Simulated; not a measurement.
## GdSF: molecular dynamics (part 1 of 8)

System: GdSF (disordered cell, 18 atoms in the cell).
Method: DFT PBEsol, scalar-relativistic, plane waves, PAW, spin-polarised.

The structure derives from an entry of the Crystallography Open Database. It belongs to a series of runs on one base structure; here: quench, thermostat set-point from 2200 to 300 K. Figures and captions count atoms from 1; the log counts them from 0 in places.

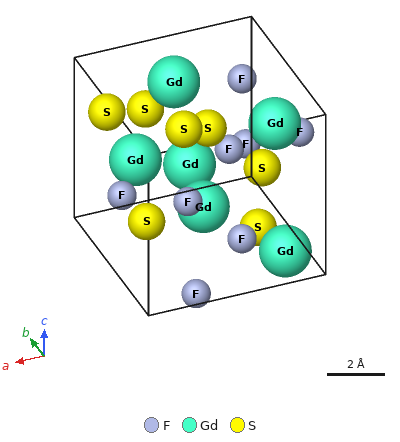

*The structure as given in the input (spheres-only view of the cell of the calculation, seen at an oblique angle). An atom can appear more than once, as a periodic image.*

**Input file**
```yaml
crystal:
  lattice:
    - [6.818715729, 0.0, 0.0]
    - [0.0, 6.818715729, 0.0]
    - [0.0, 0.0, 6.818715729]
  atoms:
    - { symbol: F, position: [0.3898996838, 0.3679910046, 0.6576697987] }
    - { symbol: F, position: [0.0696882561, 0.1854005305, 0.7944357419] }
    - { symbol: F, position: [0.4212831479, 0.0702920554, 0.8823294964] }
    - { symbol: F, position: [0.2604590481, 0.505736106, 0.9808123473] }
    - { symbol: F, position: [0.7368805471, 0.9857510544, 0.0792258073] }
    - { symbol: F, position: [0.5136821908, 0.6300215762, 0.2017848162] }
    - { symbol: Gd, position: [0.5367472249, 0.7651255053, 0.8731985736], spin: 7.53 }
    - { symbol: Gd, position: [0.7109720326, 0.8665088286, 0.3688695133], spin: 7.53 }
    - { symbol: Gd, position: [0.0674093781, 0.5246661813, 0.6398829015], spin: 7.53 }
    - { symbol: Gd, position: [0.1515007333, 0.1814780342, 0.0746244934], spin: 7.53 }
    - { symbol: Gd, position: [0.5341328165, 0.3734639494, 0.3326680981], spin: 7.53 }
    - { symbol: Gd, position: [0.6974820485, 0.1692309932, 0.7645516044], spin: 7.53 }
    - { symbol: S, position: [0.0524520799, 0.7281864679, 0.2351652194] }
    - { symbol: S, position: [0.3748429872, 0.6901737342, 0.5885587606] }
    - { symbol: S, position: [0.9070551074, 0.2481131164, 0.4125384593] }
    - { symbol: S, position: [0.3675417042, 0.0321602092, 0.3698494426] }
    - { symbol: S, position: [0.8736571149, 0.8627661404, 0.7110561461] }
    - { symbol: S, position: [0.8153865176, 0.4822073727, 0.9490057515] }
basis:
  ecutwfc: 420
kpoints:
  mp_grid: { grid: [1, 1, 1] }
hamiltonian:
  xc: pbesol
scf:
  occupations: { method: gaussian, width: 0.1 }
  lower_state_search: "off"
  convergence: { dr2_threshold: 1.0e-06 }
output:
  forces: true
  stress: true
  eigenvalues: true
  populations: true
magnetization:
  spin_polarized: true
md:
  timestep: 2.0
  n_steps: 240
  ensemble: nvt_langevin
  friction: 0.04
  temperature: 2200
  initial_velocities: maxwell_boltzmann
  seed: 39347
  temperature_schedule: [{ n_steps: 240, end_temperature: 300 }]
```

Run on 8 threads of Arm Neoverse V1, 24 GiB of memory available, shared host.

Launch command:
```bash
dft run input.yaml --threads 8 --pin off --max-ram 14336MiB --backend cpu --events-out ev --progress --plain --runs-dir out
```

**Log**
```
Warning: md: disabling space-group detection — thermal motion breaks the input geometry's symmetry, so no spatial operation reduces the k-mesh or symmetrises the density; time reversal is kept, so that k and −k are solved as one point where they differ and the mesh holds both, and exact exchange and, on two spinor components, a DFT+U term hold to it where the run has them: on two components no moment then forms, and a state that bears one, which a typed moment (crystal.atoms[].spin; refused beside efield: under a hybrid functional) reaches, can lie lower, under hf by electronvolts; crystal.symmetry.detect: false (a key that needs symmetry detection or time reversal refuses this as the deck is read) with time_reversal: false beside it drops time reversal too
Warning: scf.convergence.dr2_threshold = 1e-6 eV is looser than this run's default, which is 1e-7 eV or tighter. The error in the forces grows as the threshold's square root, so leave the key out unless less accurate forces are enough
Warning: output.stress: scf.convergence.dr2_threshold = 1e-6 eV is looser than the 1.8e-9 eV advised for a printed stress (1e-10 eV for each atom of the cell: 18). What an SCF threshold leaves in a stress goes as its square root, and in the free energy as the threshold itself, and one threshold admits the most on a small cell: of the crystals measured, under no hybrid functional and no lock of the moments, on runs that ended without the residual-converged pass, on stresses that held no estimate of that error, the worst erred by over 100 MPa in a component at 1e-7 eV an atom and by under 5 at 1e-10. Set scf.convergence.dr2_threshold to 1.8e-9 eV or tighter. The threshold is an SCF's pass mark: one that does not reach it within its budget of iterations ends unconverged, or closes short of it on a stop that the run arms, and scf.convergence.dr2_threshold's page says what that costs each kind of run
Gd: projections on atomic orbitals take those of the free atom [Kr 4d10] 4f7 5s2 5p6 5d1 6s2, of charge +0.00 (hamiltonian.pseudopotentials.projection_atoms); the dataset's partial waves leave at most 2.5e-4 of an orbital's norm unspanned inside its sphere
Engine: dft, aarch64-unknown-linux-gnu
Pseudopotentials: kind: paw
Pseudopotential: F, paw, valence charge 7, recommended cutoff 420 eV (normal), F.paw
Pseudopotential: Gd, paw, valence charge 18, recommended cutoff 420 eV (normal), Gd.paw
Pseudopotential: S, paw, valence charge 6, recommended cutoff 420 eV (normal), S.paw
Functional definition: PBEsol
  exchange = pbesol_x
  correlation = pbesol_c
Crystal: 18 atoms, lattice volume = 317.035 Å³
Basis set: ecut = 420 eV, 6187 PW (Γ), exchange–correlation on 96×96×96 points (8 copies of the dense FFT grid, shifted against one another)
Bands: 139, of which v1, the nominal top of the filled ones, is band 93 counted from 1 (92 counted from 0)
Symmetry: 1 space group operations
k-points: 1
Non-local potential: F, projectors of the file, l = 0: 2, l = 1: 2, l = 2: 1
Non-local potential: Gd, projectors of the file, l = 0: 3, l = 1: 2, l = 2: 2, l = 3: 3
Non-local potential: S, projectors of the file, l = 0: 2, l = 1: 2, l = 2: 2
PAW form: soft (Blöchl's): semilocal exchange-correlation on the pseudo side does not see the compensation charge
PAW frozen core: F, regenerated for the run's functional, and the local potential with it (the file was generated under x = pbe(κ = 0.804, μ = 0.2195149727645171), c = pbe(β = 0.06672455060314922))
PAW frozen core: Gd, regenerated for the run's functional, and the local potential with it (the file was generated under x = pbe(κ = 0.804, μ = 0.2195149727645171), c = pbe(β = 0.06672455060314922))
PAW frozen core: S, regenerated for the run's functional, and the local potential with it (the file was generated under x = pbe(κ = 0.804, μ = 0.2195149727645171), c = pbe(β = 0.06672455060314922))
PAW one-centre angular grid: F, 110 points (default); XC on 64 Gauss nodes
PAW one-centre angular grid: Gd, 590 points (default); XC on 64 Gauss nodes
PAW one-centre angular grid: S, 110 points (default); XC on 64 Gauss nodes
Initial density: superposition of atomic densities (chi_scale 0.1, normalization cell, long waves kept (reshape's long-wave potential 0.61 eV rms))
Starting moments: Σ|m| = 45.18 μB on 6 of 18 sites
Initial wavefunctions: pseudopotential atomic-orbital guess
Functional: x = pbesol(κ = 0.804, μ = 0.12345679012345678), c = pbesol(β = 0.046)
SCF iter   1: F=—  HF=-65726.955680 eV  |F-HF|=—  |Δ(HF+E_count)|=         —  Δρ=6.82e-1 (↑3.53e-1 ↓6.82e-1)  dr2=4.23e3  dr2_m=1.69e2  M=10.280 μB ∫|m|=11.535 μB  β_m=0.02  ethr=3.10e-3  ⟨swp⟩=6.0  Hψ=1117  notcnv=0
Mixer restart at iter 1: flushing history
preconditioner: auto → Resta (q_TF=auto, 2.496 Å⁻¹)  ε∞=5.9  [insulator: Δε(μ)=0.134 eV  Ē_g=12.436 eV  σ=0.100 eV  W_gap=0.65  n_scr=80 (ndim 8)  ℏωp=27.5 eV  f_vac=0.001  D(μ)=9.12/eV (n_scr^D=80)  ε∞_Penn≈5.9]
spin=Collinear: Resta preconditioning applied to the charge; magnetization (m = ρ↑ − ρ↓) channel mixes plain (no charge-response kernel on spin).
SCF iter   2: F=—  HF=-65624.016107 eV  |F-HF|=—  |Δ(HF+E_count)|=    1.03e2  Δρ=5.92e-1 (↑3.24e-1 ↓5.92e-1)  dr2=3.33e3  dr2_m=1.23e2  M=13.723 μB ∫|m|=14.504 μB  β_m=0.00  ethr=3.10e-3  ⟨swp⟩=3.5  Hψ=598  notcnv=0  defer=41
Mixer restart at iter 2: flushing history
preconditioner: auto → Kerker (q_TF=auto, 2.496 Å⁻¹)  [metal: Δε(μ)=0.027 eV  Ē_g=11.513 eV  σ=0.100 eV  W_gap=0.15  n_scr=80 (ndim 8)  ℏωp=27.5 eV  f_vac=0.001  D(μ)=30.94/eV (n_scr^D=388)]
spin=Collinear: Kerker preconditioning applied to the charge; magnetization (m = ρ↑ − ρ↓) channel mixes plain (no charge-response kernel on spin).
SCF iter   3: F=—  HF=-65616.097030 eV  |F-HF|=—  |Δ(HF+E_count)|=    7.92e0  Δρ=5.71e-1 (↑3.21e-1 ↓5.71e-1)  dr2=3.20e3  dr2_m=1.13e2  M=14.291 μB ∫|m|=15.092 μB  β_m=0.00  ethr=3.10e-3  ⟨swp⟩=1.5  Hψ=350  notcnv=0  defer=41
Mixer restart at iter 3: flushing history
SCF iter   4: F=—  HF=-65603.817835 eV  |F-HF|=—  |Δ(HF+E_count)|=    1.23e1  Δρ=5.24e-1 (↑3.13e-1 ↓5.24e-1)  dr2=2.91e3  dr2_m=9.10e1  M=16.387 μB ∫|m|=17.069 μB  β_m=0.01  ethr=3.10e-3  ⟨swp⟩=2.0  Hψ=284  notcnv=0  defer=41
Mixer restart at iter 4: flushing history
SCF iter   5: F=—  HF=-65583.789449 eV  |F-HF|=—  |Δ(HF+E_count)|=    2.00e1  Δρ=4.12e-1 (↑2.94e-1 ↓4.12e-1)  dr2=2.24e3  dr2_m=4.86e1  M=21.804 μB ∫|m|=22.432 μB  β_m=0.02  ethr=3.10e-3  ⟨swp⟩=2.0  Hψ=360  notcnv=0  defer=44
Mixer restart at iter 5: flushing history
SCF iter   6: F=—  HF=-65555.484415 eV  |F-HF|=—  |Δ(HF+E_count)|=    2.83e1  Δρ=3.02e-1 (↑2.56e-1 ↓3.02e-1)  dr2=1.39e3  dr2_m=4.34e1  M=29.994 μB ∫|m|=30.510 μB  β_m=0.01  ethr=3.10e-3  ⟨swp⟩=4.5  Hψ=412  notcnv=0  defer=44
Mixer restart at iter 6: flushing history
SCF iter   7: F=—  HF=-65545.439810 eV  |F-HF|=—  |Δ(HF+E_count)|=    1.00e1  Δρ=2.44e-1 (↑2.44e-1 ↓2.11e-1)  dr2=9.82e2  dr2_m=2.51e1  M=31.308 μB ∫|m|=32.208 μB  β_m=0.04  ethr=3.10e-3  ⟨swp⟩=5.0  Hψ=372  notcnv=0  defer=39
Mixer restart at iter 7: flushing history
SCF iter   8: F=—  HF=-65525.520695 eV  |F-HF|=—  |Δ(HF+E_count)|=    1.99e1  Δρ=1.98e-1 (↑1.98e-1 ↓1.90e-1)  dr2=4.17e2  dr2_m=6.14e1  M=38.364 μB ∫|m|=39.573 μB  β_m=0.83  ethr=3.10e-3  ⟨swp⟩=5.5  Hψ=656  notcnv=0  defer=36
Mixer restart at iter 8: flushing history
SCF iter   9: F=—  HF=-65500.376989 eV  |F-HF|=—  |Δ(HF+E_count)|=    2.51e1  Δρ=1.20e-1 (↑6.69e-2 ↓1.20e-1)  dr2=5.33e1  dr2_m=1.83e1  M=41.999 μB ∫|m|=42.421 μB  β_m=1.00  ethr=3.10e-3  ⟨swp⟩=4.0  Hψ=809  notcnv=0  defer=36
SCF iter  10: F=—  HF=-65490.845670 eV  |F-HF|=—  |Δ(HF+E_count)|=    9.53e0  Δρ=1.00e-1 (↑2.85e-2 ↓1.00e-1)  dr2=8.92e1  dr2_m=6.67e0  M=38.013 μB ∫|m|=38.976 μB  β_m=0.30  ethr=3.10e-3  ⟨swp⟩=4.5  Hψ=718  notcnv=0  defer=41
SCF iter  11: F=—  HF=-65506.989522 eV  |F-HF|=—  |Δ(HF+E_count)|=    1.61e1  Δρ=3.27e-1 (↑3.27e-1 ↓1.84e-1)  dr2=6.89e2  dr2_m=8.01e1  M=28.167 μB ∫|m|=28.813 μB  β_m=0.30  ethr=3.10e-3  ⟨swp⟩=5.5  Hψ=735  notcnv=0  defer=41
SCF iter  12: F=—  HF=-65507.542497 eV  |F-HF|=—  |Δ(HF+E_count)|=   5.53e-1  Δρ=2.74e-1 (↑2.74e-1 ↓2.42e-1)  dr2=8.24e2  dr2_m=5.69e1  M=29.668 μB ∫|m|=30.304 μB  β_m=0.30  ethr=3.10e-3  ⟨swp⟩=4.5  Hψ=754  notcnv=0  defer=39
SCF iter  13: F=—  HF=-65532.572818 eV  |F-HF|=—  |Δ(HF+E_count)|=    2.50e1  Δρ=3.57e-1 (↑3.57e-1 ↓3.03e-1)  dr2=1.11e3  dr2_m=1.23e2  M=28.000 μB ∫|m|=28.501 μB  β_m=0.30  ethr=3.10e-3  ⟨swp⟩=6.0  Hψ=1081  notcnv=0  defer=39
SCF iter  14: F=—  HF=-65500.008183 eV  |F-HF|=—  |Δ(HF+E_count)|=    3.26e1  Δρ=1.39e-1 (↑1.35e-1 ↓1.39e-1)  dr2=1.18e1  dr2_m=5.29e1  M=41.358 μB ∫|m|=41.447 μB  β_m=1.00  ethr=3.10e-3  ⟨swp⟩=4.0  Hψ=749  notcnv=0  defer=36
SCF iter  15: F=—  HF=-65494.605214 eV  |F-HF|=—  |Δ(HF+E_count)|=    5.40e0  Δρ=3.35e-2 (↑1.94e-2 ↓3.35e-2)  dr2=7.55e0  dr2_m=1.19e0  M=42.000 μB ∫|m|=42.162 μB  β_m=0.30  ethr=3.10e-3  ⟨swp⟩=3.0  Hψ=590  notcnv=0  defer=37
Mixer restart at iter 15: flushing history
spin-set hold released at iteration 15 (site moments' squared step at or under half its running peak, from the soft ceiling on): the magnetisation degrees of freedom join the quasi-Newton model from the next iteration; the mixer history was flushed
SCF iter  16: F=—  HF=-65499.255552 eV  |F-HF|=—  |Δ(HF+E_count)|=    4.65e0  Δρ=1.78e-2 (↑1.47e-2 ↓1.78e-2)  dr2=3.61e0  dr2_m=5.14e-1  M=41.997 μB ∫|m|=42.118 μB  β_m=0.65  ethr=3.10e-3  ⟨swp⟩=3.0  Hψ=432  notcnv=0  defer=37
SCF iter  17: F=—  HF=-65505.452948 eV  |F-HF|=—  |Δ(HF+E_count)|=    6.20e0  Δρ=1.97e-2 (↑1.81e-2 ↓1.97e-2)  dr2=4.85e0  dr2_m=8.99e-2  M=41.934 μB ∫|m|=42.099 μB  β_m=0.50  ethr=1.94e-3  ⟨swp⟩=4.5  Hψ=636  notcnv=0  defer=39
SCF iter  18: F=—  HF=-65503.652825 eV  |F-HF|=—  |Δ(HF+E_count)|=    1.80e0  Δρ=6.11e-3 (↑3.62e-3 ↓6.11e-3)  dr2=1.11e0  dr2_m=1.55e-2  M=41.999 μB ∫|m|=42.171 μB  β_m=0.69  ethr=1.94e-3  ⟨swp⟩=4.5  Hψ=779  notcnv=0  defer=37
SCF iter  19: F=—  HF=-65503.554066 eV  |F-HF|=—  |Δ(HF+E_count)|=   9.88e-2  Δρ=1.94e-2 (↑4.48e-3 ↓1.94e-2)  dr2=1.92e0  dr2_m=2.41e-1  M=41.472 μB ∫|m|=41.659 μB  β_m=0.57  ethr=5.94e-4  ⟨swp⟩=2.5  Hψ=446  notcnv=0  defer=37  recentre
SCF iter  20: F=—  HF=-65503.477622 eV  |F-HF|=—  |Δ(HF+E_count)|=   7.64e-2  Δρ=8.68e-3 (↑2.18e-3 ↓8.68e-3)  dr2=5.53e-1  dr2_m=4.97e-2  M=41.856 μB ∫|m|=42.009 μB  β_m=0.52  ethr=5.94e-4  ⟨swp⟩=3.5  Hψ=414  notcnv=0  defer=37
SCF iter  21: F=—  HF=-65503.438303 eV  |F-HF|=—  |Δ(HF+E_count)|=   3.93e-2  Δρ=5.43e-3 (↑2.32e-3 ↓5.43e-3)  dr2=3.51e-1  dr2_m=1.91e-2  M=41.996 μB ∫|m|=42.157 μB  β_m=0.47  ethr=2.97e-4  ⟨swp⟩=2.5  Hψ=443  notcnv=0  defer=37
SCF iter  22: F=—  HF=-65503.406398 eV  |F-HF|=—  |Δ(HF+E_count)|=   3.19e-2  Δρ=7.37e-3 (↑1.03e-3 ↓7.37e-3)  dr2=2.88e-1  dr2_m=3.70e-2  M=41.826 μB ∫|m|=41.992 μB  β_m=0.48  ethr=1.88e-4  ⟨swp⟩=3.0  Hψ=359  notcnv=0  defer=37
SCF iter  23: F=—  HF=-65503.393306 eV  |F-HF|=—  |Δ(HF+E_count)|=   1.31e-2  Δρ=5.29e-3 (↑1.46e-3 ↓5.29e-3)  dr2=1.58e-1  dr2_m=1.96e-2  M=41.976 μB ∫|m|=42.127 μB  β_m=0.43  ethr=1.55e-4  ⟨swp⟩=2.0  Hψ=382  notcnv=0  defer=38
SCF iter  24: F=—  HF=-65503.373146 eV  |F-HF|=—  |Δ(HF+E_count)|=   2.02e-2  Δρ=2.96e-3 (↑8.77e-4 ↓2.96e-3)  dr2=5.29e-2  dr2_m=6.61e-3  M=41.956 μB ∫|m|=42.108 μB  β_m=0.50  ethr=8.47e-5  ⟨swp⟩=2.0  Hψ=304  notcnv=0  defer=38
SCF iter  25: F=—  HF=-65503.368303 eV  |F-HF|=—  |Δ(HF+E_count)|=   4.84e-3  Δρ=1.81e-3 (↑5.89e-4 ↓1.81e-3)  dr2=2.03e-2  dr2_m=2.35e-3  M=41.964 μB ∫|m|=42.116 μB  β_m=0.61  ethr=2.84e-5  ⟨swp⟩=1.5  Hψ=282  notcnv=0  defer=38
SCF iter  26: F=—  HF=-65503.366977 eV  |F-HF|=—  |Δ(HF+E_count)|=   1.33e-3  Δρ=7.90e-4 (↑3.27e-4 ↓7.90e-4)  dr2=4.48e-3  dr2_m=3.93e-4  M=41.955 μB ∫|m|=42.105 μB  β_m=0.53  ethr=1.09e-5  ⟨swp⟩=2.5  Hψ=408  notcnv=0  defer=38
SCF iter  27: F=—  HF=-65503.366606 eV  |F-HF|=—  |Δ(HF+E_count)|=   3.71e-4  Δρ=8.26e-4 (↑1.43e-4 ↓8.26e-4)  dr2=3.42e-3  dr2_m=4.23e-4  M=41.934 μB ∫|m|=42.083 μB  β_m=0.50  ethr=2.41e-6  ⟨swp⟩=2.0  Hψ=495  notcnv=0  defer=38
SCF iter  28: F=—  HF=-65503.366413 eV  |F-HF|=—  |Δ(HF+E_count)|=   1.93e-4  Δρ=2.20e-4 (↑1.33e-4 ↓2.20e-4)  dr2=6.44e-4  dr2_m=3.86e-5  M=41.949 μB ∫|m|=42.099 μB  β_m=0.51  ethr=1.84e-6  ⟨swp⟩=1.5  Hψ=263  notcnv=0  defer=38
SCF iter  29: F=—  HF=-65503.366350 eV  |F-HF|=—  |Δ(HF+E_count)|=   6.23e-5  Δρ=2.04e-4 (↑6.76e-5 ↓2.04e-4)  dr2=3.65e-4  dr2_m=2.22e-5  M=41.942 μB ∫|m|=42.091 μB  β_m=0.52  ethr=3.46e-7  ⟨swp⟩=2.0  Hψ=277  notcnv=0  defer=38
SCF iter  30: F=—  HF=-65503.366337 eV  |F-HF|=—  |Δ(HF+E_count)|=   1.39e-5  Δρ=1.64e-4 (↑5.02e-5 ↓1.64e-4)  dr2=2.22e-4  dr2_m=1.53e-5  M=41.944 μB ∫|m|=42.092 μB  β_m=0.48  ethr=1.96e-7  ⟨swp⟩=1.5  Hψ=249  notcnv=0  defer=38
SCF iter  31: F=—  HF=-65503.366322 eV  |F-HF|=—  |Δ(HF+E_count)|=   1.47e-5  Δρ=1.32e-4 (↑2.61e-5 ↓1.32e-4)  dr2=1.03e-4  dr2_m=1.13e-5  M=41.948 μB ∫|m|=42.096 μB  β_m=0.41  ethr=1.20e-7  ⟨swp⟩=2.0  Hψ=320  notcnv=0  defer=38
SCF iter  32: F=—  HF=-65503.366311 eV  |F-HF|=—  |Δ(HF+E_count)|=   1.06e-5  Δρ=3.10e-5 (↑1.72e-5 ↓3.10e-5)  dr2=1.15e-5  dr2_m=4.85e-7  M=41.949 μB ∫|m|=42.096 μB  β_m=0.41  ethr=5.52e-8  ⟨swp⟩=1.5  Hψ=301  notcnv=0  defer=38
SCF iter  33: F=—  HF=-65503.366310 eV  |F-HF|=—  |Δ(HF+E_count)|=   1.04e-6  Δρ=1.74e-5 (↑1.25e-5 ↓1.74e-5)  dr2=5.43e-6  dr2_m=3.15e-7  M=41.949 μB ∫|m|=42.096 μB  β_m=0.50  ethr=6.18e-9  ⟨swp⟩=2.5  Hψ=444  notcnv=0  defer=38
SCF iter  34: F=—  HF=-65503.366310 eV  |F-HF|=—  |Δ(HF+E_count)|=   3.35e-8  Δρ=2.97e-5 (↑5.81e-6 ↓2.97e-5)  dr2=6.13e-6  dr2_m=5.09e-7  M=41.949 μB ∫|m|=42.097 μB  β_m=0.43  ethr=2.92e-9  ⟨swp⟩=2.5  Hψ=390  notcnv=0  defer=38
SCF iter  35: F=-65503.366309 eV  HF=-65503.366310 eV  |F-HF|=2.50e-7  |Δ(HF+E_count)|=   5.44e-7  Δρ=4.42e-6 (↑3.84e-6 ↓4.42e-6)  dr2=4.65e-7  dr2_m=2.45e-8  M=41.949 μB ∫|m|=42.096 μB  ethr=5.38e-10  ⟨swp⟩=13.5  Hψ=1500  notcnv=0
SCF 1 converged in 35 iterations: F = -65503.366309 eV  dr2 = 4.65e-7
  greatest PAW one-centre occupation: 0.999 electrons in one spin orbital (limit 2), on the Gd atom at site 10 (counted from 0), in its partial waves of l = 0
md step     0: t =     0.00 fs  T =  2077.8 K (target 2200.0 K)  F+E_penalty+E_count = -65503.36630938 eV  E_kin = 4.834324 eV  P_inst = 13.4091 GPa  (35 SCF iters)
Initial density: handed on by an earlier stage of this run
Starting moments: Σ|m| = 45.18 μB on 6 of 18 sites; this step starts from the density that it was given
Initial wavefunctions: those handed on with the density
iter 1 solved again at ethr=8.35e-5 eV; its pass at ethr=3.10e-3 eV (dr2=1.55e-1 eV) is discarded
```

Run time: the PBEsol dynamics run behind this (18 atoms in its input) needed 6.9 min of wall time on 8 threads of Arm Neoverse V1. The machine was shared with other jobs. The program was a development build.
